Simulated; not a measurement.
# Electron bands of SnO₂

SnO₂ in the tetragonal space group I4₁/amd, a = 4.011 Å and c = 10.244 Å. These bands were taken from a PBEsol calculation by the program (a plane-wave cutoff of 600 eV and 8 × 8 × 8 k-points). Dots are the computed points. Zero is the top of the valence band.

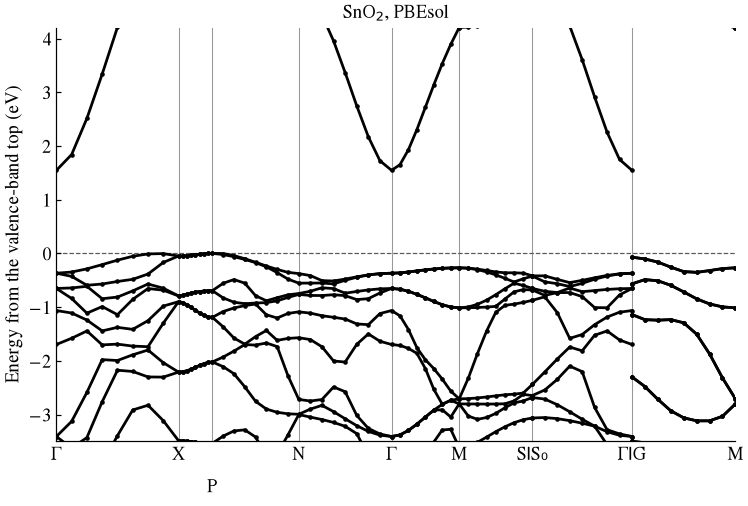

On the lines shown, the highest filled state is at P, the lowest empty one at Γ. That makes an indirect gap of 1.55 eV. Vertical transitions start at 1.92 eV, at Γ. Another maximum, between X and Γ (about 12 % of the way from X), lies only 4 meV lower. PBEsol as a rule gives too small a gap, so the measured one is probably larger. Spin–orbit coupling is left out; with Sn in the crystal it would split and shift some of these bands, gaps included. SnO₂ normally takes another structure (P4₂/mnm).

| point | highest filled (eV) | lowest empty (eV) | difference (eV) |
| --- | --- | --- | --- |
| Γ | −0.37 | 1.55 | 1.92 |
| X | −0.05 | 7.21 | 7.26 |
| P | 0.00 | 7.15 | 7.15 |
| N | −0.38 | 4.86 | 5.24 |
| M | −0.27 | 4.21 | 4.47 |
| S | −0.42 | 4.79 | 5.21 |
| S₀ | −0.42 | 4.79 | 5.21 |
| G | −0.07 | 6.70 | 6.77 |

Some of these levels lie outside the frame of the plot.

Measured cost: 15 s on 4 threads of Arm Neoverse V1, shared host (SCF, dense-mesh levels and bands, from a saved state, PBEsol, SnO2, 6 atoms, k-mesh 8×8×8, cutoff 600 eV, dense mesh 12×12×12). The earlier runs whose files it reads are not counted.
